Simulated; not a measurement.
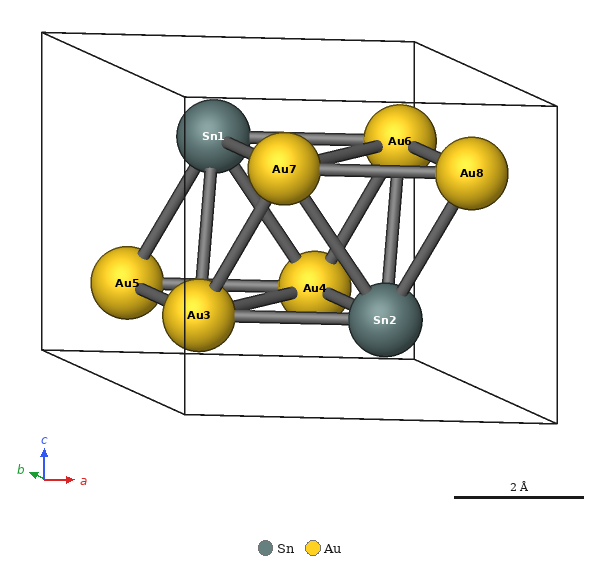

**Figure 1.** The structure (ball-and-stick view of the cell of the calculation, seen slightly off an axis; atoms are numbered from 1 in the order of the input). Near neighbours in the crystal (not all of them lie inside the picture): Sn has 12 Au at 2.92 to 3.03 Å; Au has 8 Au at 2.90 to 3.02 Å and 4 Sn at 2.92 to 3.03 Å.

Single-point calculation, with input and output: SnAu₃

SnAu₃ (P6₃/mmc, 8 atoms in the cell), computed with DFT, r2SCAN, plane waves, PAW, no spin polarisation.

The structure derives from a Materials Project entry. Figures and captions count atoms from 1; the log counts them from 0 in places.

Log
```
Engine: dft, x86_64-unknown-linux-gnu
Pseudopotentials: kind: paw
Pseudopotential: Sn, paw, valence charge 14, recommended cutoff 500 eV (meta_gga), Sn.paw
Pseudopotential: Au, paw, valence charge 19, recommended cutoff 500 eV (meta_gga), Au.paw
Functional definition: r2SCAN
  parameter k0 = 0.174
  parameter k1 = 0.065
  parameter a1 = 4.9479
  exchange = r2scan_x(k0 = k0, k1 = k1, a1 = a1)
  correlation = r2scan_c
Crystal: 8 atoms, lattice volume = 147.950 Å³
Basis set: ecut = 500 eV, 3715 PW (Γ), exchange–correlation on 180×180×160 points (64 copies of the dense FFT grid, shifted against one another)
Bands: 86, of which v1, the nominal top of the filled ones, is band 71 counted from 1 (70 counted from 0)
Symmetry: 24 space group operations
Space group: P63/mmc (ITA 194), of the structure as read, at distance tolerance 5.3e-5 Å
k-points: 35 of 288
Non-local potential: Sn, projectors of the file, l = 0: 2, l = 1: 2, l = 2: 2, l = 3: 2
Non-local potential: Au, projectors of the file, l = 0: 3, l = 1: 2, l = 2: 2, l = 3: 1
PAW form: soft (Blöchl's): semilocal exchange-correlation on the pseudo side does not see the compensation charge
PAW frozen core: Sn, regenerated for the run's functional (the file was generated under x = pbe(κ = 0.804, μ = 0.2195149727645171), c = pbe(β = 0.06672455060314922))
PAW frozen core: Au, regenerated for the run's functional (the file was generated under x = pbe(κ = 0.804, μ = 0.2195149727645171), c = pbe(β = 0.06672455060314922))
PAW one-centre angular grid: Sn, 590 points (default); XC on 249 of its mesh's 2787 points in the sphere
PAW one-centre angular grid: Au, 590 points (default); XC on 160 Gauss nodes
Initial density: superposition of atomic densities (neutral atoms: chi_scale 0, normalization atom), corrected by the library's trained network
Initial wavefunctions: pseudopotential atomic-orbital guess
Functional: x = r2scan, c = r2scan; τ floored in thin density (d = 2e-4 eV/Å³)
SCF iter   1: F=—  HF=-91058.278723 eV  |F-HF|=—  |Δ(HF+E_count)|=         —  Δρ=1.46e-2  dr2=3.78e-1  dr2_τ=3.38e-2  ethr=1.77e-3  ⟨swp⟩=9.2  Hψ=12387  notcnv=2
preconditioner: auto → Kerker (q_TF=auto, 2.710 Å⁻¹)  [metal: Δε(μ)=0.026 eV  Ē_g=14.081 eV  σ=0.100 eV  W_gap=0.15  n_scr=46 (ndim 2)  ℏωp=29.6 eV  f_vac=0.000  D(μ)=2.20/eV (n_scr^D=8)]
SCF iter   2: F=—  HF=-91058.254839 eV  |F-HF|=—  |Δ(HF+E_count)|=   2.39e-2  Δρ=9.08e-3  dr2=1.53e-1  dr2_τ=7.10e-3  ethr=2.66e-4  ⟨swp⟩=4.2  Hψ=5930  notcnv=0  defer=32  κ⁻¹=1.0e0(r=1)
SCF iter   3: F=—  HF=-91058.231110 eV  |F-HF|=—  |Δ(HF+E_count)|=   2.37e-2  Δρ=4.39e-3  dr2=3.30e-2  dr2_τ=1.27e-3  ethr=1.08e-4  ⟨swp⟩=3.1  Hψ=5908  notcnv=0  defer=12  κ⁻¹=1.0e0(r=1)
SCF iter   4: F=—  HF=-91058.228295 eV  |F-HF|=—  |Δ(HF+E_count)|=   2.81e-3  Δρ=2.08e-3  dr2=3.88e-3  dr2_τ=2.85e-4  ethr=2.32e-5  ⟨swp⟩=3.2  Hψ=6725  notcnv=0  defer=4  κ⁻¹=1.0e0(r=1)
SCF iter   5: F=—  HF=-91058.229262 eV  |F-HF|=—  |Δ(HF+E_count)|=   9.67e-4  Δρ=1.55e-3  dr2=2.19e-3  dr2_τ=1.16e-4  ethr=2.74e-6  ⟨swp⟩=2.1  Hψ=5558  notcnv=0  defer=1  κ⁻¹=1.0e0(r=1)
SCF iter   6: F=—  HF=-91058.230483 eV  |F-HF|=—  |Δ(HF+E_count)|=   1.22e-3  Δρ=5.81e-4  dr2=3.46e-4  dr2_τ=3.95e-5  ethr=1.54e-6  ⟨swp⟩=3.0  Hψ=5982  notcnv=0  defer=1  κ⁻¹=1.0e0(r=1)
SCF iter   7: F=—  HF=-91058.230591 eV  |F-HF|=—  |Δ(HF+E_count)|=   1.07e-4  Δρ=4.31e-4  dr2=1.81e-4  dr2_τ=1.55e-5  ethr=2.44e-7  ⟨swp⟩=2.3  Hψ=5523  notcnv=0  defer=1  κ⁻¹=1.0e0(r=1)
SCF iter   8: F=—  HF=-91058.230685 eV  |F-HF|=—  |Δ(HF+E_count)|=   9.42e-5  Δρ=2.78e-4  dr2=5.24e-5  dr2_τ=5.62e-6  ethr=1.27e-7  ⟨swp⟩=3.1  Hψ=6192  notcnv=0  defer=1  κ⁻¹=1.0e0(r=1)
SCF iter   9: F=—  HF=-91058.230708 eV  |F-HF|=—  |Δ(HF+E_count)|=   2.30e-5  Δρ=2.05e-4  dr2=2.82e-5  dr2_τ=2.50e-6  ethr=3.69e-8  ⟨swp⟩=2.2  Hψ=5513  notcnv=0  κ⁻¹=1.0e0(r=1)
SCF iter  10: F=—  HF=-91058.230731 eV  |F-HF|=—  |Δ(HF+E_count)|=   2.30e-5  Δρ=9.52e-5  dr2=6.77e-6  dr2_τ=6.43e-7  ethr=1.99e-8  ⟨swp⟩=3.0  Hψ=6376  notcnv=0  κ⁻¹=1.0e0(r=1)
SCF iter  11: F=—  HF=-91058.230733 eV  |F-HF|=—  |Δ(HF+E_count)|=   2.33e-6  Δρ=6.39e-5  dr2=3.26e-6  dr2_τ=3.95e-7  ethr=4.77e-9  ⟨swp⟩=3.0  Hψ=5792  notcnv=0  κ⁻¹=1.0e0(r=1)
SCF iter  12: F=—  HF=-91058.230734 eV  |F-HF|=—  |Δ(HF+E_count)|=   4.22e-7  Δρ=4.29e-5  dr2=1.47e-6  dr2_τ=1.67e-7  ethr=2.29e-9  ⟨swp⟩=3.0  Hψ=6058  notcnv=0  κ⁻¹=1.0e0(r=1)
SCF iter  13: F=—  HF=-91058.230734 eV  |F-HF|=—  |Δ(HF+E_count)|=   2.18e-7  Δρ=3.27e-5  dr2=8.81e-7  dr2_τ=8.61e-8  ethr=1.03e-9  ⟨swp⟩=2.0  Hψ=5506  notcnv=0  κ⁻¹=1.0e0(r=1)
SCF iter  14: F=—  HF=-91058.230734 eV  |F-HF|=—  |Δ(HF+E_count)|=   3.98e-7  Δρ=2.31e-5  dr2=4.77e-7  dr2_τ=2.99e-8  ethr=6.20e-10  ⟨swp⟩=3.0  Hψ=5941  notcnv=0  κ⁻¹=1.0e0(r=1)
SCF iter  15: F=—  HF=-91058.230735 eV  |F-HF|=—  |Δ(HF+E_count)|=   3.15e-7  Δρ=1.69e-5  dr2=2.81e-7  dr2_τ=1.35e-8  ethr=3.36e-10  ⟨swp⟩=2.2  Hψ=5512  notcnv=0  κ⁻¹=1.0e0(r=1)
SCF iter  16: F=—  HF=-91058.230735 eV  |F-HF|=—  |Δ(HF+E_count)|=   2.90e-7  Δρ=1.09e-5  dr2=1.19e-7  dr2_τ=8.12e-9  ethr=1.98e-10  ⟨swp⟩=3.0  Hψ=6509  notcnv=0  κ⁻¹=1.0e0(r=1)
SCF iter  17: F=-91058.230735 eV  HF=-91058.230735 eV  |F-HF|=5.68e-8  |Δ(HF+E_count)|=   7.23e-8  Δρ=8.40e-6  dr2=6.61e-8  dr2_τ=5.88e-9  ethr=8.41e-11  ⟨swp⟩=3.0  Hψ=5709  notcnv=0
SCF 1 converged in 17 iterations: F = -91058.230735 eV  dr2 = 6.61e-8
  Residual-converged pass: ⟨swp⟩=2.9  Hψ=5606  notcnv=0  max |occ|·‖R‖ = 6.6e-6 eV (tolerance 6.7e-6 eV)  dr2=6.63e-8  dr2_τ=5.86e-9  dr2_onsite=1.32e-8  max |Δocc| = 2.0e-9
  greatest PAW one-centre occupation: 1.003 electrons in one spin orbital (limit 2), on the Au atom at site 7 (counted from 0), in its partial waves of l = 0
```

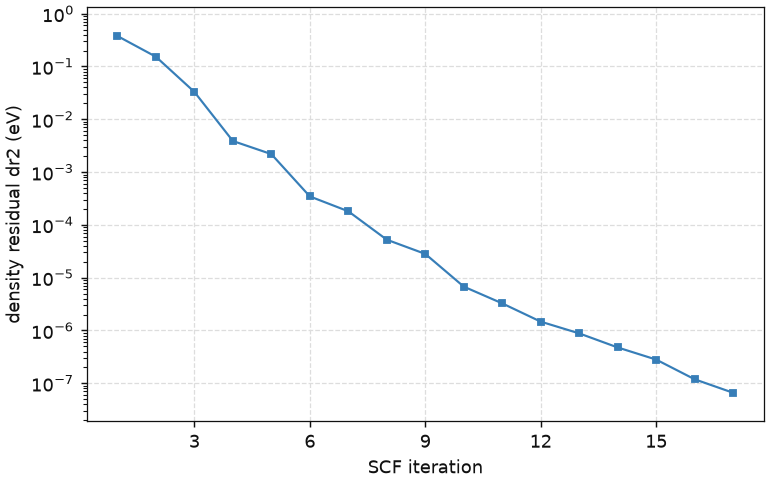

**Figure 2.** Convergence of the self-consistent field: density residual dr2 against the SCF iteration. The residual falls at every step.

```
SCF converged after 17 iterations
Stability not checked: this state was not tested for a lower state beside it, because the mixer in use, unlike msr1, does not test its closes by its own steps (another_mixer; see scf.mixing.algorithm and scf.lower_state_search)
Free energy (F): -91058.230735 eV
Harris-Foulkes:  -91058.230735 eV  (|F-HF|=5.68e-8)
Internal energy: -91058.220829 eV  (E = F + TS)
E sigma→0 (E₀):  -91058.225782 eV
Entropy (-TS):   -0.009906 eV (-1.238 meV/atom)
Fermi energy:    18.471932 eV
--- Per-component energies (eV) ---
  E_band       = -1590.430450
  E_kinetic    = 4010.969313
  E_local      = -12390.055450  (includes V_loc(G=0)·N_el)
  E_nonlocal   = 387.738216
  E_hartree    = 5649.979266
  E_xc         = -2060.092314
  E_vxc        = -2054.434570  (∫ρ·V_xc dr)
  E_paw        = -66708.796565  (= ΣΔE_a)
  E_vpaw       = -2984.626635  (= ΣTr[D̂ρ^β])
  E_aug_tail   = 0.004576  (compensation charges beyond the density's cutoff)
  E_vtau       = 140.003144  (kinetic-family band-sum trace: ∫τ·v_τ [+ j·A + Jᵃ·Aᵃ] dr)
  E_ewald      = -19948.380568
  E_core_change = 0.412697  (= ΣΔE_core)
  E_smearing   = -0.009906  (= −TS)
  E_closure    = 0.000000  (closes the sum)
  Σ components = -91058.230735   (vs F -91058.230735, Δ=0.00e0)
--- Forces (eV/Å), atoms counted from 1 ---
  atom   1  Sn     0.00000000     0.00000000     0.00000000
  atom   2  Sn    -0.00000000    -0.00000000    -0.00000000
  atom   3  Au    -0.00000000    -0.00429799     0.00000000
  atom   4  Au     0.00372217     0.00214900     0.00000000
  atom   5  Au    -0.00372217     0.00214900     0.00000000
  atom   6  Au     0.00000000     0.00429799    -0.00000000
  atom   7  Au    -0.00372217    -0.00214900     0.00000000
  atom   8  Au     0.00372217    -0.00214900    -0.00000000
  max |Σ_I F_I| component: 2.13e-17 eV/Å
--- Stress (GPa, compression-positive) ---
        3.805893       0.000000      -0.000000
       -0.000000       3.805893      -0.000000
       -0.000000      -0.000000       3.773108
  P = ⅓ Tr σ = 3.7950 GPa (37.950 kbar)
--- Band table (eV; the first three rows and the last of 35) ---
  k-point 0: bands = ["-89.4327", "-89.4284", "-89.4260", "-89.4260", "-89.4239", "-89.4239", "-40.3732", "-40.3688", "-40.3688", "-40.3599", "-40.3599", "-40.3549", "-40.3365", "-40.3155", "-40.2977", "-40.2977", "-40.2855", "-40.2499", "-40.2499", "-40.2391", "-40.2267", "-40.2267", "-40.2252", "-40.2252", "-4.0464", "-4.0351", "-4.0215", "-4.0215", "-4.0015", "-4.0015", "-4.0005", "-4.0005", "-3.9968", "-3.9968", "6.9699", "9.2608", "11.5010", "11.5273", "11.6539", "11.8708", "11.8708", "12.0684", "12.0684", "12.7358", "12.7358", "13.1075", "13.3899", "13.4703", "13.4703", "13.4994", "13.5569", "13.5569", "13.5904", "13.5904", "14.4685", "14.4685", "14.6228", "14.6228", "14.9263", "14.9263", "14.9695", "14.9695", "15.4325", "15.6924", "15.9605", "16.0995", "16.4533", "16.6274", "17.0798", "17.0798", "18.0726", "18.0726", "18.1051", "21.1919", "21.1919", "21.2581", "21.5235", "22.7745", "23.6667", "23.6667", "23.9308", "23.9308", "26.8167", "26.8167", "26.9634", "26.9634"]
  k-point 1: bands = ["-89.4326", "-89.4286", "-89.4259", "-89.4259", "-89.4239", "-89.4239", "-40.3728", "-40.3701", "-40.3701", "-40.3613", "-40.3613", "-40.3576", "-40.3309", "-40.3143", "-40.2943", "-40.2943", "-40.2866", "-40.2506", "-40.2506", "-40.2425", "-40.2267", "-40.2267", "-40.2254", "-40.2254", "-4.0456", "-4.0352", "-4.0219", "-4.0219", "-4.0052", "-4.0052", "-3.9976", "-3.9976", "-3.9960", "-3.9960", "7.0756", "9.2120", "11.4396", "11.4397", "11.8013", "11.8745", "11.8745", "12.0945", "12.0945", "12.7585", "12.7585", "12.7788", "13.0265", "13.0265", "13.5661", "13.6616", "13.6616", "13.7761", "14.0752", "14.0752", "14.4590", "14.4590", "14.5748", "14.5748", "14.7351", "14.9520", "14.9520", "15.0002", "15.0002", "15.5795", "15.9716", "16.0950", "16.5473", "16.6349", "16.9445", "16.9445", "18.0026", "18.0026", "19.0832", "19.9908", "21.0671", "21.0671", "22.3697", "22.3697", "22.3829", "22.9606", "25.5115", "25.5115", "26.4393", "26.4393", "27.7503", "27.7933"]
  k-point 2: bands = ["-89.4321", "-89.4290", "-89.4257", "-89.4257", "-89.4242", "-89.4242", "-40.3724", "-40.3724", "-40.3718", "-40.3649", "-40.3649", "-40.3617", "-40.3183", "-40.3111", "-40.2899", "-40.2856", "-40.2856", "-40.2530", "-40.2530", "-40.2521", "-40.2267", "-40.2267", "-40.2256", "-40.2256", "-4.0437", "-4.0356", "-4.0223", "-4.0223", "-4.0100", "-4.0100", "-3.9952", "-3.9952", "-3.9945", "-3.9945", "7.3811", "9.0709", "11.2035", "11.2466", "11.8956", "11.8956", "12.1551", "12.1551", "12.1838", "12.5502", "12.6709", "12.6709", "12.7682", "12.7682", "13.7609", "13.7793", "13.9137", "13.9137", "14.0730", "14.3833", "14.3833", "14.4281", "14.4281", "14.6694", "14.6694", "14.9301", "14.9301", "15.2572", "15.2572", "15.2845", "15.9915", "16.0820", "16.5429", "16.5429", "16.6673", "16.8498", "17.7617", "17.7617", "18.9106", "20.7321", "20.7751", "20.7751", "21.3425", "21.3425", "21.6823", "24.5851", "26.5666", "26.5666", "27.3119", "27.3119", "28.3538", "28.9195"]
  k-point 34: bands = ["-89.4280", "-89.4280", "-89.4275", "-89.4275", "-89.4249", "-89.4249", "-40.3626", "-40.3626", "-40.3490", "-40.3490", "-40.3367", "-40.3367", "-40.3047", "-40.3047", "-40.2876", "-40.2876", "-40.2726", "-40.2726", "-40.2700", "-40.2700", "-40.2625", "-40.2625", "-40.2358", "-40.2358", "-4.0330", "-4.0330", "-4.0140", "-4.0140", "-4.0128", "-4.0128", "-3.9892", "-3.9892", "-3.9883", "-3.9883", "9.4562", "9.4562", "11.0043", "11.0043", "11.7462", "11.7462", "12.3381", "12.3381", "12.5997", "12.5997", "12.6809", "12.6809", "12.7915", "12.7915", "12.8661", "12.8661", "13.2782", "13.2782", "13.9078", "13.9078", "14.0448", "14.0448", "14.2385", "14.2385", "14.4855", "14.4855", "14.9382", "14.9382", "15.0090", "15.0090", "15.2543", "15.2543", "15.5635", "15.5635", "15.6451", "15.6451", "20.0328", "20.0328", "20.2772", "20.2772", "22.0452", "22.0452", "25.0127", "25.0127", "26.0736", "26.0736", "26.5277", "26.5277", "26.8558", "26.8558", "27.6145", "27.6145"]
```

This output came from the following input.

Input file
```yaml
crystal:
  lattice:
    - [5.835337038, 0.0, 0.0]
    - [-2.917668519, 5.0535501146, 0.0]
    - [0.0, 0.0, 5.0171113856]
  atoms:
    - { symbol: Sn, position: [0.3333333333, 0.6666666667, 0.75] }
    - { symbol: Sn, position: [0.6666666667, 0.3333333333, 0.25] }
    - { symbol: Au, position: [0.1656308557, 0.3312617113, 0.25] }
    - { symbol: Au, position: [0.6687382887, 0.8343691443, 0.25] }
    - { symbol: Au, position: [0.1656308557, 0.8343691443, 0.25] }
    - { symbol: Au, position: [0.8343691443, 0.6687382887, 0.75] }
    - { symbol: Au, position: [0.3312617113, 0.1656308557, 0.75] }
    - { symbol: Au, position: [0.8343691443, 0.1656308557, 0.75] }
basis:
  ecutwfc: 500
  precision: f64
  ecutrho_ratio: 4
kpoints:
  mp_grid: { grid: [6, 6, 8] }
hamiltonian:
  xc: r2scan
scf:
  occupations: { method: gaussian, width: 0.1 }
  mixing: { algorithm: anderson, beta: 0.3, ndim: 2 }
  eigensolver: { kind: davidson }
output:
  forces: true
  eigenvalues: true
  stress: true
```

Command:
```bash
dft run input.yaml --threads 2 --pin off --max-ram 5120MiB --backend cpu --events-out ev --progress --plain --runs-dir out
```

Key numbers

- outcome: converged
- space group (tolerance 0.01 Å): P6₃/mmc (194)
- electrons treated: 142
- free energy: −91058.2307 eV
- Fermi energy: 18.472 eV
- gap on the k-point mesh: none (metallic)
- pressure: 3.79 GPa
- largest force (length of the vector): 0.004 eV/Å
- hardware: 2 threads of Intel Xeon @ 2.50GHz (Skylake/Cascade Lake), 189 GiB of memory available, shared host
- wall time: 1.9 min (CPU time 3.7 min)
- peak memory: 1.1 GiB

Notes

Settings chosen away from the usual ones: scf.mixing.algorithm set to anderson; scf.mixing.beta set to 0.3; scf.mixing.ndim set to 2; scf.eigensolver.kind set to davidson; basis.precision set to f64; basis.ecutrho_ratio set to 4. Spin–orbit coupling is left out, which matters for Au.
